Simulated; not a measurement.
# AlP: n-type power factor against doping

AlP (space group P6₃mc, No. 186), with a = 3.830 Å and c = 6.290 Å, at 300 K. Bands from Quantum ESPRESSO (LDA, 18 × 18 × 10 k-points) were interpolated to a fine mesh. The Boltzmann equation is solved for rigid bands with a constant relaxation time τ.

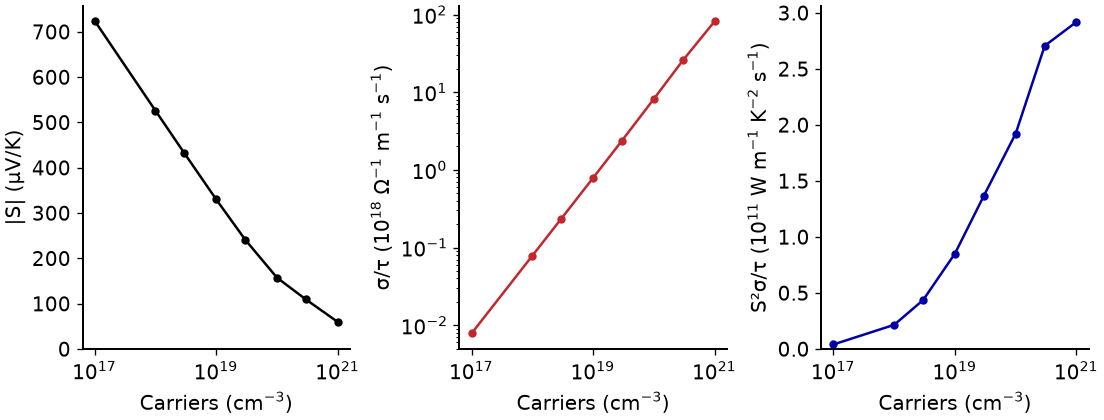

More electrons conduct better but lower |S|; S²σ weighs the two. Here S²σ/τ still rises at 10²¹ cm⁻³, the heaviest doping shown, where |S| is 60 µV/K. To turn this into a power factor one needs τ, which these bands don't give: with τ = 10 fs it would be 29 µW cm⁻¹ K⁻². Dopants may not dissolve in such amounts. AlP normally takes another structure (F4̄3m).

Unless a measurement is named, the values are calculated.

Measured cost of this study's runs, whether or not they are used above (Quantum ESPRESSO's pw.x, LDA, AlP, 4 atoms, cutoff 48 Ry), all on 4 MPI ranks of Arm Neoverse V1, shared host:

| run | k-mesh | dense mesh | runs | wall time |
| --- | --- | --- | --- | --- |
| SCF | 6×6×4 | – | 1 | 4.8 s |
| cell relaxation | 9×9×4 | – | 1 | 40 s |
| SCF | 9×9×4 | – | 1 | 8.2 s |
| states at fixed density | 18×18×10 | 18×18×10 | 1 | 38 s |
| bands at fixed density | – | – | 4 | 4.1 to 37 s each |

Each time is that of one step. Some steps read the files of earlier runs, which need not all be listed here.

[This study's Quantum ESPRESSO runs used version 7.5.]
